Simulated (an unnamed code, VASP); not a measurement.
# Os (Osmium): VASP beside the unnamed code

Wanted: the spread between two codes on one cell, functional and k mesh.

Program: the unnamed code. Level of theory: plane waves, with VASP 6.6.1 beside it; electric field gradients at LDA and electric field gradients at r2SCAN. Results are calculated unless marked as measured.

## Step 1: The starting structure

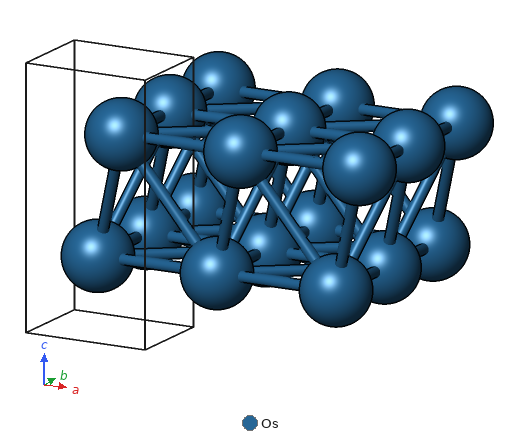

Start, viewed slightly off an axis; osmium blue. 3×3×1 cells are drawn.

## Step 2: unnamed code: electric field gradients, LDA

The unnamed code runs on its default PAW (the set named soft_2) files.

Field gradients test the density near the nuclei, where the PAW reconstruction matters most.

Input file input.yaml:

```yaml
crystal:
  lattice:
    - [2.7341, 0.0, 0.0]
    - [-1.36705, 2.3678000565, 0.0]
    - [0.0, 0.0, 4.3197]
  atoms:
    - { symbol: Os, position: [0.6666666667, 0.3333333333, 0.75] }
    - { symbol: Os, position: [0.3333333333, 0.6666666667, 0.25] }
hamiltonian:
  xc: lda
  pseudopotentials: { kind: paw }
kpoints:
  mp_grid: { grid: [12, 12, 6] }
scf:
  occupations: { method: fermi_dirac, width: 0.05 }
  n_extra_bands: 4
output:
  forces: true
  stress: true
  eigenvalues: true
  efg: {}
```

On the command line:

```
$ dft run input.yaml --threads 2 --pin off --max-ram 4608MiB --backend cpu --events-out ev --progress --plain --runs-dir out
```

Numbers of over 12 decimals in the logs are rounded to 6 here.

The log of the run:

```text
scf.n_extra_bands = 4 over 16 filled bands (N_el = 32.0): the run solves 20 bands
Os: output.efg is read without spin–orbit coupling, which moves field gradients at and beside such atoms by some per cent and up to a factor of two; PAW files take it under magnetization.noncollinear and magnetization.spin_orbit
Engine: dft, aarch64-unknown-linux-gnu
Pseudopotentials: kind: paw
Pseudopotential: Os, paw, valence charge 16, recommended cutoff 420 eV (normal), Os.paw
Functional definition: SPW92
  exchange = slater_x
  correlation = pw_c
Crystal: 2 atoms, lattice volume = 27.965 Å³
Basis set: ecut = 420 eV, 537 PW (Γ)
Bands: 20, of which v1, the nominal top of the filled ones, is band 16 counted from 1 (15 counted from 0)
Symmetry: 24 space group operations
Space group: P63/mmc (ITA 194), of the structure as read, at distance tolerance 3.0e-5 Å
k-points: 76 of 864
Non-local potential: Os, projectors of the file, l = 0: 3, l = 1: 2, l = 2: 2, l = 3: 1
PAW form: soft (Blöchl's): semilocal exchange-correlation on the pseudo side does not see the compensation charge
PAW frozen core: Os, regenerated for the run's functional, and the local potential with it (the file was generated under x = pbe(κ = 0.804, μ = 0.219515), c = pbe(β = 0.066725))
PAW one-centre angular grid: Os, 590 points (default); XC on 64 Gauss nodes
Initial density: superposition of atomic densities (neutral atoms: chi_scale 0, normalization atom), corrected by the library's trained network
Initial wavefunctions: pseudopotential atomic-orbital guess
Functional: x = slater, c = lda
SCF iter   1: F=—  HF=-22236.966670 eV  |F-HF|=—  |Δ(HF+E_count)|=         —  Δρ=9.70e-3  dr2=6.43e-3  ethr=1.77e-3  ⟨swp⟩=4.8  Hψ=5989  notcnv=0
preconditioner: auto → none  [metal: Δε(μ)=0.043 eV  Ē_g=6.862 eV  σ=0.050 eV  W_gap=0.20  n_scr=8 (ndim 8)  ℏωp=28.1 eV  f_vac=0.000  D(μ)=1.29/eV (n_scr^D=8)  sad-step TF]
SCF iter   2: F=—  HF=-22236.967963 eV  |F-HF|=—  |Δ(HF+E_count)|=   1.29e-3  Δρ=5.53e-3  dr2=2.06e-3  ethr=2.01e-5  ⟨swp⟩=2.0  Hψ=2506  notcnv=0
SCF iter   3: F=—  HF=-22236.968480 eV  |F-HF|=—  |Δ(HF+E_count)|=   5.17e-4  Δρ=2.42e-4  dr2=1.12e-5  ethr=6.45e-6  ⟨swp⟩=2.2  Hψ=2115  notcnv=0
SCF iter   4: F=—  HF=-22236.968479 eV  |F-HF|=—  |Δ(HF+E_count)|=   1.10e-6  Δρ=8.13e-5  dr2=4.42e-7  ethr=3.50e-8  ⟨swp⟩=2.2  Hψ=2313  notcnv=0
iter 5 did not close the SCF: its close was put off for the readings that it lacked (scf_convergence_deferred on its scf_iter line)
SCF iter   5: F=-22236.968479 eV  HF=-22236.968479 eV  |F-HF|=3.65e-9  |Δ(HF+E_count)|=   3.28e-8  Δρ=8.46e-6  dr2=1.04e-8  ethr=1.38e-9  ⟨swp⟩=2.4  Hψ=2286  notcnv=0
SCF iter   6: F=-22236.968479 eV  HF=-22236.968479 eV  |F-HF|=2.40e-10  |Δ(HF+E_count)|=   2.28e-9  Δρ=2.07e-6  dr2=5.72e-10  ethr=3.25e-11  ⟨swp⟩=2.3  Hψ=4879  notcnv=0
SCF 1 converged in 6 iterations: F = -22236.968479 eV  dr2 = 5.72e-10
  greatest PAW one-centre occupation: 1.000 electrons in one spin orbital (limit 2), on the Os atom at site 1 (counted from 0), in its partial waves of l = 0
SCF converged after 6 iterations
Free energy (F): -22236.968479 eV
Harris-Foulkes:  -22236.968479 eV  (|F-HF|=2.40e-10)
Internal energy: -22236.957972 eV  (E = F + TS)
E sigma→0 (E₀):  -22236.963225 eV
Entropy (-TS):   -0.010507 eV (-5.254 meV/atom)
Fermi energy:    25.608194 eV
--- Per-component energies (eV) ---
  E_band       = -140.819609
  E_kinetic    = 1125.177452
  E_local      = -1580.670828  (includes V_loc(G=0)·N_el)
  E_nonlocal   = 10.053514
  E_hartree    = 652.202828
  E_xc         = -530.743345
  E_vxc        = -568.551209  (∫ρ·V_xc dr)
  E_paw        = -17495.122592  (= ΣΔE_a)
  E_vpaw       = -431.233481  (= ΣTr[D̂ρ^β])
  E_aug_tail   = -0.000185  (compensation charges beyond the density's cutoff)
  E_ewald      = -4418.580283
  E_core_change = 0.725468  (= ΣΔE_core)
  E_smearing   = -0.010507  (= −TS)
  E_closure    = -0.000000  (closes the sum)
  Σ components = -22236.968479   (vs F -22236.968479, Δ=0.00e0)
--- Forces (eV/Å), atoms counted from 1 ---
  atom   1  Os    -0.00000000     0.00000000     0.00000000
  atom   2  Os     0.00000000    -0.00000000     0.00000000
  max |Σ_I F_I| component: 5.55e-17 eV/Å
--- Stress (GPa, compression-positive) ---
       -9.028693       0.000000       0.000000
        0.000000      -9.028693      -0.000000
        0.000000      -0.000000      -8.214579
  P = ⅓ Tr σ = -8.7573 GPa (-87.573 kbar)
--- PAW observables at the nuclei: V_zz in 10²¹ V/m², potentials from the cell's mean, atoms counted from 1 ---
  atom   1  Os V_zz =    -6.000814   η = 0.0000   by run symmetry: allowed
            electrostatic potential = -15470.173294 V   contact ρ = none
  atom   2  Os V_zz =    -6.000814   η = 0.0000   by run symmetry: allowed
            electrostatic potential = -15470.173294 V   contact ρ = none
--- Band table (eV; the first three rows and the last of 76) ---
  k-point 0: bands = [... 12 lower, 22.8477, 23.4337, 23.4337, 24.0961, 24.0961, 25.7549, 27.3581, 27.3581]
  k-point 1: bands = [... 12 lower, 22.6536, 23.2180, 23.2180, 24.5810, 24.5810, 24.7084, 27.3880, 27.3880]
  k-point 2: bands = [... 12 lower, 22.2712, 22.7718, 22.7718, 22.9652, 25.5666, 25.5666, 27.2177, 27.2177]
  k-point 75: bands = [... 12 lower, 22.2479, 22.2479, 24.2885, 24.2885, 27.2892, 27.2892, 34.0402, 34.0402]
```

The job ended after 2.8 s (2 threads of Arm Neoverse N1, shared host; peak memory 0.35 GiB; 4.5 s of CPU time).

The column dr2 measures how far the density is from self-consistency, as an energy; F and HF (Harris–Foulkes) agree once it is small.

The run ends at a pressure of -8.76 GPa.

## Step 3: VASP: electric field gradients, LDA

The same cell, functional (in two slightly different forms), mesh and smearing now go to VASP, with its own data sets and cutoff.

Lines of VASP's logs that name or quote its potential files are left out.

Input file INCAR:

```
SYSTEM = Os
PREC = Accurate
ENCUT = 400
EDIFF = 1E-07
NELM = 100
ISMEAR = -1
SIGMA = 0.05
LREAL = .FALSE.
ALGO = Normal
GGA = CA
NBANDS = 20
LORBIT = 11
LWAVE = .FALSE.
LCHARG = .FALSE.
KPAR = 2
LEFG = .TRUE.
ICORELEVEL = 1
LASPH = .TRUE.
```

Input file POSCAR:

```
Os
1.0
    2.7341000000      0.0000000000      0.0000000000
   -1.3670500000      2.3678000565      0.0000000000
    0.0000000000      0.0000000000      4.3197000000
Os
2
Direct
    0.6666666667      0.3333333333      0.7500000000
    0.3333333333      0.6666666667      0.2500000000
```

Input file KPOINTS:

```
Automatic mesh
0
Gamma
12 12 6
0 0 0
```

The projector-augmented-wave data sets are Os_pv (PBE family, release 64).

On the command line:

```
$ mpirun -np 2 vasp_std
```

The log of the run:

```text
[banner, memory and clock lines left out]
running    2 mpi-ranks, on    1 nodes
 distrk:  each k-point on    1 cores,    2 groups
 distr:  one band on    1 cores,    1 groups

 POSCAR found type information on POSCAR Os
 POSCAR found :  1 types and       2 ions
|                                                                             |
|               ----> ADVICE to this user running VASP <----                  |
|                                                                             |
|     You enforced a specific xc type in the INCAR file but a different       |
|     [... a line on the potential file left out ...]
|     I HOPE YOU KNOW WHAT YOU ARE DOING!                                     |
|                                                                             |

 LDA part: xc-table for (Slater(with rela. corr.)+CA(PZ))
 , standard interpolation
 POSCAR, INCAR and KPOINTS ok, starting setup
 FFT: planning ... GRIDC
 FFT: planning ... GRID_SOFT
 FFT: planning ... GRID
 WAVECAR not read
 entering main loop
       N       E                     dE             d eps       ncg     rms          rms(c)
DAV:   1     0.247876837009E+03    0.24788E+03   -0.13976E+04  3056   0.155E+03
DAV:   2    -0.155284984410E+02   -0.26341E+03   -0.25498E+03  3068   0.500E+02
DAV:   3    -0.269607904990E+02   -0.11432E+02   -0.10875E+02  3488   0.988E+01
DAV:   4    -0.271155619682E+02   -0.15477E+00   -0.15434E+00  3280   0.114E+01
DAV:   5    -0.271164879086E+02   -0.92594E-03   -0.92586E-03  3424   0.942E-01    0.253E+01
DAV:   6    -0.256794489554E+02    0.14370E+01   -0.18790E+00  3448   0.138E+01    0.106E+01
DAV:   7    -0.253944027161E+02    0.28505E+00   -0.85836E-01  3444   0.870E+00    0.914E-01
DAV:   8    -0.253856027515E+02    0.88000E-02   -0.24911E-02  3060   0.182E+00    0.314E-01
DAV:   9    -0.253849002709E+02    0.70248E-03   -0.10009E-03  3460   0.356E-01    0.437E-02
DAV:  10    -0.253849101108E+02   -0.98399E-05   -0.39051E-05  3256   0.668E-02    0.151E-02
DAV:  11    -0.253849088161E+02    0.12947E-05   -0.10524E-06  3424   0.101E-02    0.345E-03
DAV:  12    -0.253849087251E+02    0.91005E-07   -0.84777E-08  1888   0.273E-03
ion   1
     0.0000000     0.0000000     0.0000000    -0.3085231    -0.0000000    -0.0000000
     0.0000668     0.0000000     0.0000000    -0.3085230    -0.0000000    -0.0000000
     0.0000920     0.0000000     0.0000000    -0.3085230    -0.0000000    -0.0000000
     0.0001268     0.0000000     0.0000000    -0.3085230    -0.0000000    -0.0000000
     0.0001746     0.0000000     0.0000000    -0.3085230    -0.0000000    -0.0000000

     0.0000000     0.0000000     0.0000000    48.3491688    -0.0000000    -0.0000002
     0.0000668     0.0000000     0.0000000    48.2921821    -0.0000000    -0.0000002
     0.0000920     0.0000000     0.0000000    48.2652957    -0.0000000    -0.0000002
     0.0001268     0.0000000     0.0000000    48.2244888    -0.0000000    -0.0000002
     0.0001746     0.0000000     0.0000000    48.1628241    -0.0000000    -0.0000002

ion   2
     0.0000000     0.0000000    -0.0000000    -0.3085231    -0.0000000    -0.0000000
     0.0000668     0.0000000    -0.0000000    -0.3085230    -0.0000000    -0.0000000
     0.0000920     0.0000000    -0.0000000    -0.3085230    -0.0000000    -0.0000000
     0.0001268     0.0000000    -0.0000000    -0.3085230    -0.0000000    -0.0000000
     0.0001746     0.0000000    -0.0000000    -0.3085230    -0.0000000    -0.0000000

     0.0000000     0.0000000    -0.0000000    48.3491688    -0.0000000    -0.0000002
     0.0000668     0.0000000    -0.0000000    48.2921821    -0.0000000    -0.0000002
     0.0000920     0.0000000    -0.0000000    48.2652957    -0.0000000    -0.0000002
     0.0001268     0.0000000    -0.0000000    48.2244888    -0.0000000    -0.0000002
     0.0001746     0.0000000    -0.0000000    48.1628241    -0.0000000    -0.0000002

   1 F= -.25384909E+02 E0= -.25379604E+02  d E =-.106094E-01
```

From OUTCAR (step 3):

```text
ion  position               nearest neighbor table
   1  0.667  0.333  0.750-   2 2.68   2 2.68   2 2.68   2 2.68   2 2.68   2 2.68
   2  0.333  0.667  0.250-   1 2.68   1 2.68   1 2.68   1 2.68   1 2.68   1 2.68

  LATTYP: Found a hexagonal cell.
 ALAT       =     2.7341000000
 C/A-ratio  =     1.5799348963

 Subroutine GETGRP returns: Found 24 space group operations
 (whereof 12 operations were pure point group operations)

The static configuration has the point symmetry D_3d.
 The point group associated with its full space group is D_6h.

 Found     76 irreducible k-points:

   k-points           NKPTS =     76   k-points in BZ     NKDIM =     76   number of bands    NBANDS=     20

   dimension x,y,z NGX =    18 NGY =   18 NGZ =   28
   dimension x,y,z NGXF=    36 NGYF=   36 NGZF=   56

   ENCUT  =  400.0 eV  29.40 Ry    5.42 a.u.   4.46  4.46  7.04*2*pi/ulx,y,z

   NELECT =      28.0000    total number of electrons

 k-points in reciprocal lattice and weights: Automatic mesh
   0.00000000  0.00000000  0.00000000       0.001
   0.08333333  0.00000000  0.00000000       0.007
   0.16666667  0.00000000  0.00000000       0.007
   0.25000000  0.00000000  0.00000000       0.007
   0.33333333  0.00000000  0.00000000       0.007
   0.41666667  0.00000000  0.00000000       0.007
   0.50000000  0.00000000  0.00000000       0.003
   0.08333333  0.08333333  0.00000000       0.007
   0.16666667  0.08333333  0.00000000       0.014
[...]
0.33333333  0.25000000  0.50000000       0.014
   0.33333333  0.33333333  0.50000000       0.002

 the core state eigenenergies are
   1-  1s -73833.5663  2s -12846.0933  2p -11181.2046  3s  -2979.3240  3p  -2490.7062
       3d  -1945.8096  4s   -618.1029  4p   -457.8809  4d   -259.2041  4f    -38.4438
       5s    -77.7257
   2-  1s -73833.5663  2s -12846.0933  2p -11181.2046  3s  -2979.3240  3p  -2490.7062
       3d  -1945.8096  4s   -618.1029  4p   -457.8809  4d   -259.2041  4f    -38.4438
       5s    -77.7257

 E-fermi :   8.7689

 k-point     1 :       0.0000    0.0000    0.0000
  band No.  band energies     occupation
    ...
     11       5.9863      2.00000
     12       6.5762      2.00000
     13       6.5762      2.00000
     14       7.2432      2.00000
     15       7.2432      2.00000
     16       8.9346      0.07013
     17      10.5194      0.00000
     18      10.5194      0.00000
     19      17.9012      0.00000
     20      22.9246      0.00000

 k-point     2 :       0.0833    0.0000    0.0000
  band No.  band energies     occupation
    ...
     12       6.4672      2.00000
     13       6.8090      2.00000
     14       6.8618      2.00000
     15       7.0463      2.00000
     16       7.9130      2.00000
     17      10.6558      0.00000
     18      12.0041      0.00000
     19      17.8768      0.00000
     20      23.5006      0.00000

 k-point     3 :       0.1667    0.0000    0.0000
  band No.  band energies     occupation
    ...
     12       6.5852      2.00000
     13       6.7042      2.00000
     14       7.1000      2.00000
     15       7.2761      2.00000
     16       7.4821      2.00000
     17      10.9475      0.00000
     18      14.2092      0.00000
     19      17.7322      0.00000
     20      24.6886      0.00000

  Total       -0.6678711     -0.6678711     -0.4184138      0.0000000      0.0000000      0.0000000
  in kB      -38.2639900    -38.2639900    -23.9719597      0.0000000      0.0000000      0.0000000
  external PRESSURE =     -33.4999799 kB  Pullay stress =       0.0000000 kB

  energy-cutoff  :      400.00
  volume of cell :       27.96
      direct lattice vectors                 reciprocal lattice vectors
     2.734100000  0.000000000  0.000000000     0.365751070  0.211166479  0.000000000
    -1.367050000  2.367800057  0.000000000     0.000000000  0.422332957  0.000000000
     0.000000000  0.000000000  4.319700000     0.000000000  0.000000000  0.231497558

 POSITION                                       TOTAL-FORCE (eV/Angst)
 -----------------------------------------------------------------------------------
      1.36705      0.78927      3.23977        -0.000000      0.000000      0.000000
     -0.00000      1.57853      1.07993         0.000000     -0.000000      0.000000
 -----------------------------------------------------------------------------------
    total drift:                               -0.000000      0.000000     -0.000000

  FREE ENERGIE OF THE ION-ELECTRON SYSTEM (eV)
  ---------------------------------------------------
  free  energy   TOTEN  =       -25.3849087251 eV

  energy  without entropy=      -25.3742993658  energy(sigma->0) =      -25.37960405

 Electric field gradients after diagonalization (V/A^2)
 (convention: |V_zz| > |V_xx| > |V_yy|)
----------------------------------------------------------------------
 ion       V_xx      V_yy      V_zz     asymmetry (V_yy - V_xx)/ V_zz
----------------------------------------------------------------------
   1      30.364    30.363   -60.726       0.000
   2      30.364    30.363   -60.726       0.000
----------------------------------------------------------------------

 total charge
# of ion       s       p       d       tot
------------------------------------------
    1        0.548   6.559   5.638  12.744
    2        0.548   6.559   5.638  12.744
--------------------------------------------------
tot          1.095  13.117  11.276  25.489

[... 3 further parts left out ...]
```

The run ends at a pressure of -3.35 GPa.

## Step 4: Comparison

Known differences besides the PAW data sets themselves: the two LDA forms differ slightly; the unnamed code adds the response of the frozen cores to the gradients, VASP leaves it out; the data sets hold 32 valence electrons in the unnamed code (default PAW (the set named soft_2) files) and 28 in VASP; the cutoff is 420 eV in the unnamed code and 400 eV in VASP. Total energies have different zeros and are not compared.

The two programs side by side:

| quantity | unnamed code | VASP | difference |
| --- | --- | --- | --- |
| pressure (GPa) | -8.76 | -3.35 | -5.41 |
| Vzz at Os1 (V/Å²) | -60.0 | -60.7 | +0.7 |
| Vzz at Os2 (V/Å²) | -60.0 | -60.7 | +0.7 |

## Step 5: Further runs

The difference is large enough to ask for its cause, so further runs change the set-up of one program at a time, as the table lists.

| run | difference in pressure (GPa) |
| --- | --- |
| as above | -5.4 |
| cores kept as stored, as VASP does, whose cores stay as stored | -5.3 |
| unnamed code's larger PAW set (cutoff 700 eV), whose cores stay as stored | -5.2 |

Wall times of the further runs, in the table's order: the unnamed code 2.6 s and the unnamed code 3.6 s, on 2 threads of Arm Neoverse N1, shared host.

(Part 1 of 2 ends here.)

[Lines on the potential files, build, host, timing and source positions are cut from VASP's logs without a mark.]

[Logs are printed without paths, hosts, clocks, repeated set-up lines and the standing remarks that a program may print on its own settings, such as how far it seeks lower states.]

[Hosts, paths, dates, database ids (printed as entryN), source tags and the programs' standing remarks are cut or masked in the printed files.]
